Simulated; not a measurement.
## Single-point calculation of In32Sb31 (charge +2) (part 1 of 2)

- system: In32Sb31 (defect cell, 63 atoms in the cell, total charge +2)
- method: DFT PBE, scalar-relativistic, plane waves, PAW, spin-polarised

The structure derives from a Materials Project entry.

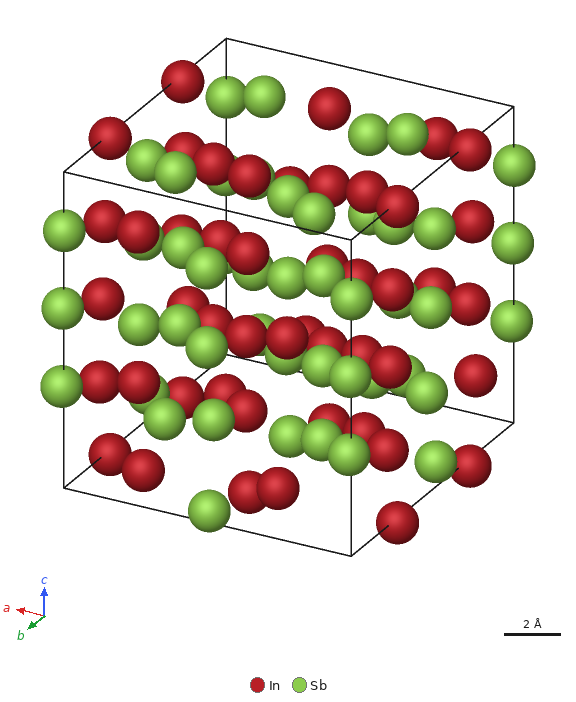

Fig. 1: The structure as given in the input (spheres-only view of the cell of the calculation, seen at an oblique angle). An atom can appear more than once, as a periodic image.

## The input
```yaml
crystal:
  lattice:
    - [11.706156, 0.0, 0.0]
    - [0.0, 12.317744, 0.0]
    - [0.0, 0.0, 12.643168]
  atoms:
    - { symbol: In, position: [-0.0075768579, 0.2817761995, -0.0163861719], spin: 0.2 }
    - { symbol: In, position: [0.270289409, -0.0274308155, 0.144806075], spin: 0.2 }
    - { symbol: In, position: [0.4985165571, 0.2525229697, -0.0074306195] }
    - { symbol: In, position: [0.7122121159, 0.0193726957, 0.1259629887], spin: 0.2 }
    - { symbol: In, position: [0.0014607196, 0.7117481365, -0.0159730763], spin: 0.2 }
    - { symbol: In, position: [0.0028629774, 0.2292283021, 0.244873958] }
    - { symbol: In, position: [0.2470241463, 0.482995608, 0.1159636941] }
    - { symbol: In, position: [0.4917362016, 0.7565735236, -0.0063181094] }
    - { symbol: In, position: [0.2562815398, 0.0348027311, 0.3825192058] }
    - { symbol: In, position: [0.4958997353, 0.2722257647, 0.2444748494] }
    - { symbol: In, position: [0.7411621594, 0.4620669375, 0.1220995453] }
    - { symbol: In, position: [0.7563188239, -0.0298511091, 0.3742456384] }
    - { symbol: In, position: [0.0087514281, 0.7627897982, 0.2333736565] }
    - { symbol: In, position: [6.12033e-05, 0.2761497149, 0.49176423] }
    - { symbol: In, position: [0.249360932, 0.4897907924, 0.3627000121] }
    - { symbol: In, position: [0.5161177576, 0.7351285152, 0.2364248856] }
    - { symbol: In, position: [0.2531616525, -0.0536489146, 0.6135549768] }
    - { symbol: In, position: [0.5002496858, 0.26227201, 0.4983212335] }
    - { symbol: In, position: [0.753103776, 0.5194413699, 0.3637638999] }
    - { symbol: In, position: [0.7459800506, 0.0562132533, 0.6059297884] }
    - { symbol: In, position: [0.0044806333, 0.7517475418, 0.4925127951] }
    - { symbol: In, position: [0.007848587, 0.2389985527, 0.7352051267] }
    - { symbol: In, position: [0.2515356547, 0.514826809, 0.6139526379] }
    - { symbol: In, position: [0.4952070958, 0.769134903, 0.4908912843] }
    - { symbol: In, position: [0.2542418558, 0.0214047764, 0.8532301399] }
    - { symbol: In, position: [0.5003885543, 0.2521667007, 0.746317765] }
    - { symbol: In, position: [0.7480017607, 0.4808690846, 0.6149661163] }
    - { symbol: In, position: [0.7529787997, -0.020361077, 0.8542427095] }
    - { symbol: In, position: [-0.0051395298, 0.7555080965, 0.7406926468] }
    - { symbol: In, position: [0.2487780629, 0.4604691728, 0.8705299766] }
    - { symbol: In, position: [0.5026556157, 0.7470418385, 0.7423559324] }
    - { symbol: In, position: [0.7489066891, 0.5223668296, 0.8771441307] }
    - { symbol: Sb, position: [0.4879204626, 0.0098572361, 0.0421163881] }
    - { symbol: Sb, position: [-0.0089371068, 0.4946078957, 0.0875849165] }
    - { symbol: Sb, position: [0.0119751168, -0.0082689455, 0.3152383349], spin: 0.2 }
    - { symbol: Sb, position: [0.2498482943, 0.2286938882, 0.192142502] }
    - { symbol: Sb, position: [0.4971514056, 0.4974333235, 0.0598001827] }
    - { symbol: Sb, position: [0.4968915754, -0.0323630284, 0.3104793018] }
    - { symbol: Sb, position: [0.750015533, 0.2358387005, 0.2162634307] }
    - { symbol: Sb, position: [-0.0002421643, 0.5361610194, 0.3208596125] }
    - { symbol: Sb, position: [0.2553317632, 0.7278400171, 0.1978167951] }
    - { symbol: Sb, position: [0.0020018111, 0.0023852376, 0.5689288194] }
    - { symbol: Sb, position: [0.2526616609, 0.2640256425, 0.4534048124] }
    - { symbol: Sb, position: [0.5050783955, 0.5073006881, 0.3231378446] }
    - { symbol: Sb, position: [0.7657978453, 0.7937257355, 0.1815689532] }
    - { symbol: Sb, position: [0.4965052463, 0.0105226392, 0.5578516359] }
    - { symbol: Sb, position: [0.7472913903, 0.2806173701, 0.4416457841] }
    - { symbol: Sb, position: [0.0007572235, 0.5083662487, 0.5789378644] }
    - { symbol: Sb, position: [0.254243278, 0.7253031881, 0.4310480878] }
    - { symbol: Sb, position: [0.0009407612, -0.0050586557, 0.8114789346], spin: 0.2 }
    - { symbol: Sb, position: [0.2572278333, 0.2818392929, 0.6934263779] }
    - { symbol: Sb, position: [0.5001722056, 0.5043924269, 0.5627397582] }
    - { symbol: Sb, position: [0.7432986969, 0.7408499009, 0.4608365277] }
    - { symbol: Sb, position: [0.5041753121, -0.0028920268, 0.8013310769] }
    - { symbol: Sb, position: [0.7521708887, 0.2669943331, 0.7228779919] }
    - { symbol: Sb, position: [-0.0015230816, 0.4898034713, 0.8210424126] }
    - { symbol: Sb, position: [0.2469639393, 0.7316205969, 0.7202741106] }
    - { symbol: Sb, position: [0.2394518395, 0.2309999177, 0.9585267402] }
    - { symbol: Sb, position: [0.4972995723, 0.5066932895, 0.8225638685] }
    - { symbol: Sb, position: [0.7493121115, 0.7093061305, 0.6915016244] }
    - { symbol: Sb, position: [0.755262447, 0.1997685352, 0.9523402142] }
    - { symbol: Sb, position: [0.2418184687, 0.8013044818, 0.947015719] }
    - { symbol: Sb, position: [0.7459279039, 0.7626042374, 0.952620145] }
magnetization:
  spin_polarized: true
total_charge: 2
basis:
  ecutwfc: 420
  fft_grid_basis: typed
kpoints:
  mp_grid: { grid: [1, 1, 1] }
hamiltonian:
  xc: pbe
  pseudopotentials: { kind: paw }
scf:
  occupations: { method: gaussian, width: 0.05 }
output:
  forces: true
  stress: false
  eigenvalues: true
  bader: true
  write_density: true
  volumetric_format: npy
  populations: true
```

Launch command:
```bash
dft run input.yaml --threads 8 --pin off --max-ram 16384MiB --backend cpu --events-out ev --progress --plain --runs-dir out
```

## Output
```
Engine: dft, aarch64-unknown-linux-gnu
Pseudopotentials: kind: paw
Pseudopotential: In, paw, valence charge 13, recommended cutoff 420 eV (normal), In.paw
Pseudopotential: Sb, paw, valence charge 15, recommended cutoff 420 eV (normal), Sb.paw
Functional definition: PBE
  parameter kappa = 0.804
  parameter beta = 0.06672455060314922
  exchange = pbe_x(kappa = kappa, mu = beta*pi^2/3)
  correlation = pbe_c(beta = beta)
Crystal: 63 atoms, lattice volume = 1823.062 Å³
Basis set: ecut = 420 eV, 35641 PW (Γ), exchange–correlation on 160×180×180 points (8 copies of the dense FFT grid, shifted against one another)
Bands: 529, of which v1, the nominal top of the filled ones, is band 440 counted from 1 (439 counted from 0)
Symmetry: 1 space group operations
Space group: P1 (ITA 1), of the structure as read, at distance tolerance 1.2e-4 Å
Magnetic group: BNS 1.1 (UNI 1), of the structure as read, at distance tolerance 1.2e-4 Å
k-points: 1
Non-local potential: In, projectors of the file, l = 0: 2, l = 1: 2, l = 2: 2, l = 3: 2
Non-local potential: Sb, projectors of the file, l = 0: 2, l = 1: 2, l = 2: 2, l = 3: 2
PAW form: soft (Blöchl's): semilocal exchange-correlation on the pseudo side does not see the compensation charge
PAW one-centre angular grid: In, 590 points (default); XC on 64 Gauss nodes
PAW one-centre angular grid: Sb, 590 points (default); XC on 64 Gauss nodes
Initial density: superposition of atomic densities (chi_scale 0.1, normalization cell)
Starting moments: Σ|m| = 1.2 μB on 6 of 63 sites
Initial wavefunctions: pseudopotential atomic-orbital guess
Functional: x = pbe(κ = 0.804, μ = 0.2195149727645171), c = pbe(β = 0.06672455060314922)
iter 1 solved again at ethr=9.63e-4 eV; its pass at ethr=3.10e-3 eV (dr2=8.46e0 eV) is discarded
SCF iter   1: F=—  HF=-380168.843135 eV  |F-HF|=—  |Δ(HF+E_count)|=         —  Δρ=8.67e-3 (↑8.58e-3 ↓8.67e-3)  dr2=8.46e0  dr2_m=1.52e-1  M=0.068 μB ∫|m|=0.159 μB  β_m=0.30  ethr=9.63e-4  ⟨swp⟩=3.0  Hψ=5203  notcnv=0
preconditioner: auto → Kerker (q_TF=auto, 2.416 Å⁻¹)  [metal: Δε(μ)=0.005 eV  Ē_g=12.630 eV  σ=0.050 eV  W_gap=0.06  n_scr=428 (ndim 8)  ℏωp=20.7 eV  f_vac=0.010  D(μ)=25.60/eV (n_scr^D=128)]
spin=Collinear: Kerker preconditioning applied to the charge; magnetization (m = ρ↑ − ρ↓) channel mixes plain (no charge-response kernel on spin).
SCF iter   2: F=—  HF=-380168.224134 eV  |F-HF|=—  |Δ(HF+E_count)|=   6.19e-1  Δρ=6.83e-3 (↑6.72e-3 ↓6.83e-3)  dr2=5.36e0  dr2_m=7.59e-2  M=0.058 μB ∫|m|=0.129 μB  β_m=0.30  ethr=9.62e-4  ⟨swp⟩=1.0  Hψ=1058  notcnv=0
preconditioner: auto → Resta (q_TF=auto, 2.416 Å⁻¹)  ε∞=3.7  [insulator: Δε(μ)=0.142 eV  Ē_g=12.699 eV  σ=0.050 eV  W_gap=0.50  n_scr=428 (ndim 8)  ℏωp=20.7 eV  f_vac=0.010  D(μ)=26.12/eV (n_scr^D=132)  ε∞_Penn≈3.7]
spin=Collinear: Resta preconditioning applied to the charge; magnetization (m = ρ↑ − ρ↓) channel mixes plain (no charge-response kernel on spin).
SCF iter   3: F=—  HF=-380167.468789 eV  |F-HF|=—  |Δ(HF+E_count)|=   7.55e-1  Δρ=2.11e-3 (↑1.88e-3 ↓2.11e-3)  dr2=2.01e-1  dr2_m=3.79e-2  M=0.052 μB ∫|m|=0.104 μB  β_m=0.30  ethr=6.09e-4  ⟨swp⟩=5.0  Hψ=2838  notcnv=0  defer=4
SCF iter   4: F=—  HF=-380167.389857 eV  |F-HF|=—  |Δ(HF+E_count)|=   7.89e-2  Δρ=1.26e-3 (↑1.25e-3 ↓1.26e-3)  dr2=6.51e-2  dr2_m=1.90e-2  M=0.046 μB ∫|m|=0.088 μB  β_m=0.30  ethr=2.29e-5  ⟨swp⟩=2.0  Hψ=1466  notcnv=0  defer=10
SCF iter   5: F=—  HF=-380167.384712 eV  |F-HF|=—  |Δ(HF+E_count)|=   5.15e-3  Δρ=9.77e-4 (↑9.77e-4 ↓8.62e-4)  dr2=2.27e-2  dr2_m=9.51e-3  M=0.042 μB ∫|m|=0.075 μB  β_m=0.30  ethr=7.41e-6  ⟨swp⟩=2.0  Hψ=1466  notcnv=0  defer=10
SCF iter   6: F=—  HF=-380167.388307 eV  |F-HF|=—  |Δ(HF+E_count)|=   3.60e-3  Δρ=6.40e-4 (↑6.40e-4 ↓5.67e-4)  dr2=7.62e-3  dr2_m=4.76e-3  M=0.039 μB ∫|m|=0.065 μB  β_m=0.30  ethr=2.58e-6  ⟨swp⟩=2.0  Hψ=1058  notcnv=0  defer=10
SCF iter   7: F=—  HF=-380167.390265 eV  |F-HF|=—  |Δ(HF+E_count)|=   1.96e-3  Δρ=3.98e-4 (↑3.85e-4 ↓3.98e-4)  dr2=1.17e-3  dr2_m=2.38e-3  M=0.036 μB ∫|m|=0.057 μB  β_m=0.30  ethr=8.66e-7  ⟨swp⟩=2.0  Hψ=1130  notcnv=0  defer=10
Mixer restart at iter 7: flushing history
spin-set hold released at iteration 7 (site moments contracting): the magnetisation degrees of freedom join the quasi-Newton model from the next iteration; the mixer history was flushed
SCF iter   8: F=—  HF=-380167.390895 eV  |F-HF|=—  |Δ(HF+E_count)|=   6.30e-4  Δρ=2.88e-4 (↑2.71e-4 ↓2.88e-4)  dr2=7.11e-4  dr2_m=1.19e-3  M=0.034 μB ∫|m|=0.051 μB  β_m=0.65  ethr=1.34e-7  ⟨swp⟩=2.0  Hψ=998  notcnv=0  defer=10
SCF iter   9: F=—  HF=-380167.392247 eV  |F-HF|=—  |Δ(HF+E_count)|=   1.35e-3  Δρ=6.71e-5 (↑6.61e-5 ↓6.71e-5)  dr2=4.63e-3  dr2_m=7.92e-6  M=0.027 μB ∫|m|=0.034 μB  β_m=0.50  ethr=8.09e-8  ⟨swp⟩=3.0  Hψ=1157  notcnv=0  defer=10
SCF iter  10: F=—  HF=-380167.391999 eV  |F-HF|=—  |Δ(HF+E_count)|=   2.48e-4  Δρ=2.25e-5 (↑2.20e-5 ↓2.25e-5)  dr2=1.22e-4  dr2_m=1.13e-6  M=0.026 μB ∫|m|=0.032 μB  β_m=0.70  ethr=8.09e-8  ⟨swp⟩=2.0  Hψ=1072  notcnv=0  defer=10
SCF iter  11: F=—  HF=-380167.392153 eV  |F-HF|=—  |Δ(HF+E_count)|=   1.53e-4  Δρ=1.34e-5 (↑1.30e-5 ↓1.34e-5)  dr2=4.81e-5  dr2_m=3.81e-7  M=0.023 μB ∫|m|=0.028 μB  β_m=0.85  ethr=1.39e-8  ⟨swp⟩=2.0  Hψ=1130  notcnv=0  defer=10
SCF iter  12: F=—  HF=-380167.393064 eV  |F-HF|=—  |Δ(HF+E_count)|=   9.12e-4  Δρ=9.34e-6 (↑9.34e-6 ↓8.86e-6)  dr2=8.17e-5  dr2_m=5.93e-8  M=0.019 μB ∫|m|=0.023 μB  β_m=0.85  ethr=5.47e-9  ⟨swp⟩=3.0  Hψ=1310  notcnv=0  defer=162
SCF iter  13: F=—  HF=-380167.393065 eV  |F-HF|=—  |Δ(HF+E_count)|=   7.38e-7  Δρ=4.08e-6 (↑3.87e-6 ↓4.08e-6)  dr2=7.85e-6  dr2_m=5.66e-8  M=0.017 μB ∫|m|=0.021 μB  β_m=0.71  ethr=5.47e-9  ⟨swp⟩=2.0  Hψ=1106  notcnv=0  defer=162
SCF iter  14: F=—  HF=-380167.393065 eV  |F-HF|=—  |Δ(HF+E_count)|=   1.36e-8  Δρ=2.05e-6 (↑2.05e-6 ↓2.04e-6)  dr2=2.86e-7  dr2_m=4.77e-8  M=0.016 μB ∫|m|=0.019 μB  β_m=0.85  ethr=8.93e-10  ⟨swp⟩=2.0  Hψ=1066  notcnv=0  defer=162
SCF iter  15: F=—  HF=-380167.393066 eV  |F-HF|=—  |Δ(HF+E_count)|=   5.12e-7  Δρ=1.64e-6 (↑1.58e-6 ↓1.64e-6)  dr2=6.89e-7  dr2_m=3.14e-8  M=0.015 μB ∫|m|=0.017 μB  β_m=0.85  ethr=1.14e-11  ⟨swp⟩=11.0  Hψ=4913  notcnv=0
SCF iter  16: F=—  HF=-380167.393066 eV  |F-HF|=—  |Δ(HF+E_count)|=   1.08e-7  Δρ=1.34e-6 (↑1.34e-6 ↓1.28e-6)  dr2=1.18e-7  dr2_m=2.54e-8  M=0.013 μB ∫|m|=0.016 μB  β_m=0.88  ethr=3.26e-11  ⟨swp⟩=2.0  Hψ=1138  notcnv=0
SCF iter  17: F=—  HF=-380167.393066 eV  |F-HF|=—  |Δ(HF+E_count)|=   1.56e-7  Δρ=1.11e-6 (↑1.11e-6 ↓1.08e-6)  dr2=4.32e-8  dr2_m=1.88e-8  M=0.012 μB ∫|m|=0.014 μB  β_m=0.94  ethr=1.14e-11  ⟨swp⟩=3.0  Hψ=2706  notcnv=0
SCF iter  18: F=—  HF=-380167.393066 eV  |F-HF|=—  |Δ(HF+E_count)|=   1.40e-7  Δρ=9.51e-7 (↑8.67e-7 ↓9.51e-7)  dr2=5.69e-8  dr2_m=1.27e-8  M=0.010 μB ∫|m|=0.011 μB  β_m=0.97  ethr=4.92e-12  ⟨swp⟩=3.5  Hψ=2766  notcnv=0
SCF iter  19: F=—  HF=-380167.393066 eV  |F-HF|=—  |Δ(HF+E_count)|=   1.46e-7  Δρ=8.67e-7 (↑8.67e-7 ↓7.41e-7)  dr2=2.85e-7  dr2_m=7.10e-9  M=0.007 μB ∫|m|=0.008 μB  β_m=0.75  ethr=4.92e-12  ⟨swp⟩=4.0  Hψ=2980  notcnv=0  recentre
SCF iter  20: F=—  HF=-380167.393066 eV  |F-HF|=—  |Δ(HF+E_count)|=   8.94e-8  Δρ=5.68e-7 (↑5.01e-7 ↓5.68e-7)  dr2=1.33e-7  dr2_m=2.63e-9  M=0.004 μB ∫|m|=0.005 μB  β_m=0.59  ethr=4.92e-12  ⟨swp⟩=3.0  Hψ=2018  notcnv=0
SCF iter  21: F=-380167.393066 eV  HF=-380167.393066 eV  |F-HF|=5.53e-9  |Δ(HF+E_count)|=   4.03e-8  Δρ=2.23e-7 (↑2.23e-7 ↓2.19e-7)  dr2=1.22e-8  dr2_m=4.27e-10  M=0.002 μB ∫|m|=0.002 μB  ethr=4.92e-12  ⟨swp⟩=4.0  Hψ=2820  notcnv=0
SCF 1 converged in 21 iterations: F = -380167.393066 eV  dr2 = 1.22e-8
  greatest PAW one-centre occupation: 0.996 electrons in one spin orbital (limit 2), on the Sb atom at site 32 (counted from 0), in its partial waves of l = 2
```

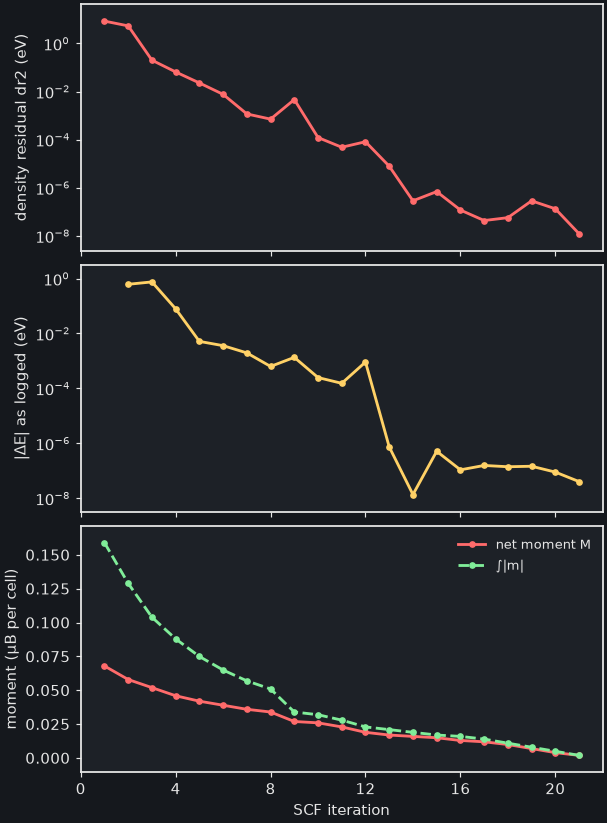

Fig. 2: Convergence of the self-consistent field: density residual dr2, size of the energy change and magnetic moment against the SCF iteration. The residual falls unevenly and jumps up by a factor of two or more 3 times on the way down. The net moment stays at 0.0 μB per cell, and ∫|m| falls to zero.

```
WARN: the starting moments were not kept: the SCF closed with an absolute magnetisation of 1.9e-3 μB, where they sum to 1.2 μB in size (6 sites). That is at most 0.1 of that sum. Measured as dr2_m measures the in/out step, that magnetisation stands 2.5e-8 eV from none, at or under the dr2_threshold of 1.0e-7 eV: it is no larger than a step whose dr2_m would equal this threshold. The system may hold no moment; this SCF shows only that its start led to no more than that. To try another start: raise the starting moments (crystal.atoms[].spin, magnetization.per_species, magnetization.initial_magnetization, or on a non-collinear deck that types none of these the spinor_matrix: blocks that start its atoms; where the total moment is fixed, keep their sum and leave initial_magnetization as it is; typed ones take the place of any that the run laid by itself, positive ones on a crystal's lanthanoids without a Hubbard term where scf.initial_density.shell_occupations: [] is typed) or, if the notice of its spin-set hold's release reads "site moments contracting" or "site moments show no strong build", lengthen the hold (scf.mixing.spin_hold: { on: { confirm: 4 } }). Each may lead to a state that holds a moment. A second SCF, from the converged charge density, with the starting moments and any scf.initial_density.shell_occupations laid on it anew, would have followed, and was not run: the deck does not ask for one (magnetization.retry_lost_moments is false, the default). To let it run, set magnetization.retry_lost_moments: true and run the deck again, where that key's refused combinations let it; where memory then withholds it, that run's warning says so.
SCF converged after 21 iterations
Magnetization: 0.0016 μB (439.5008 up, 439.4992 down)
Absolute magnetization: 0.0019 μB (∫|ρ↑−ρ↓|, with the PAW one-centre terms)
Spin contamination: 0.0000 ħ² per cell (⟨S²⟩ above its minimum at these occupations)
```

The run behind this (63 atoms in its input) needed 3.2 min of wall time on 8 threads of Arm Neoverse N1, with a peak memory of 4.8 GiB. The host was shared with other jobs. The program was a development build.
